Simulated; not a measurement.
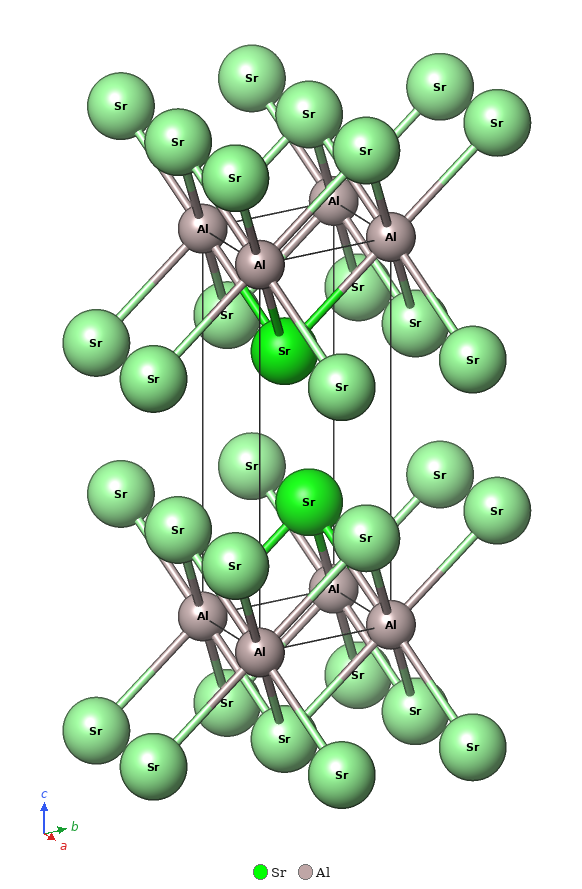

The image is a ball-and-stick drawing of a crystal, viewed slightly off an axis. Atoms at the boundary of the conventional unit cell (the box) are drawn once for each face, edge or corner they touch. Atoms outside the box are added where they are bonded to one inside, in fainter colours. Cell: a = 4.13 Å, b = 4.13 Å, c = 8.47 Å, α = 90.00°, β = 90.00°, γ = 120.00°.

The structure was taken from a structure type filled with these elements by a generator (whether the compound takes this form wasn't checked). Earlier steps of the study may have refined or changed the cell and positions. An electronic-structure calculation with the program was run on it.

### Notes on the structure:

The formula is Sr2Al. It belongs to space group P-3m1 (No. 164) and has a primitive hexagonal lattice. Atoms per cell: 3 (2 Sr, 1 Al). Sr bonds to three Al in a trigonal pyramidal arrangement at about 3.3 Å. The neighbours of Al are six Sr in a distorted octahedral arrangement at about 3.3 Å. The bonds build Sr2Al layers parallel to (001).

The numbers come from an electronic-structure code, DFT PBE, scalar-relativistic, plane waves, PAW, using 420 eV cutoff, k-mesh 12×12×6, Gaussian smearing of 0.1 eV, no spin polarisation.

### Classify it as metallic or gapped, with the value.

A metal: bands cross the Fermi level.

### How charged are the atoms, by the Bader scheme?

Sr +0.71 e; Al -1.43 e.

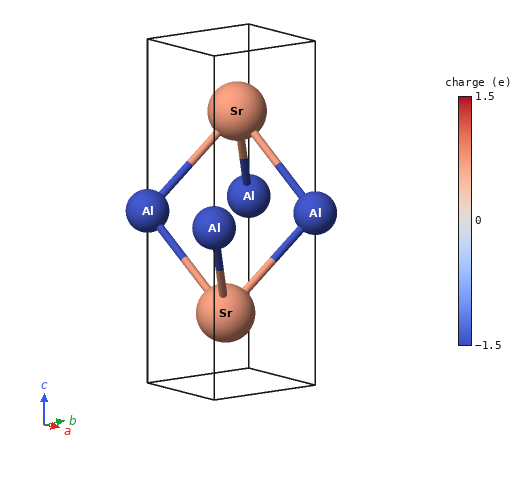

The atoms coloured by those charges. The run's cell of 3 atoms is drawn, so axes and origin can differ from the first picture.

### Do the forces and the stress vanish for this geometry?

Yes. All forces vanish to within 0.01 eV/Å. The pressure is 0.0 GPa, close to zero.

Time and hardware: the PBE single point behind this (3 atoms in its input) needed 46 s of wall time on one thread of Arm Neoverse V1, with a peak memory of 0.54 GiB. Command: `dft run input.yaml --threads 1 --pin off --max-ram 2560MiB --backend cpu --events-out ev --progress --plain --runs-dir out`. The host was shared, and the program was a development build.
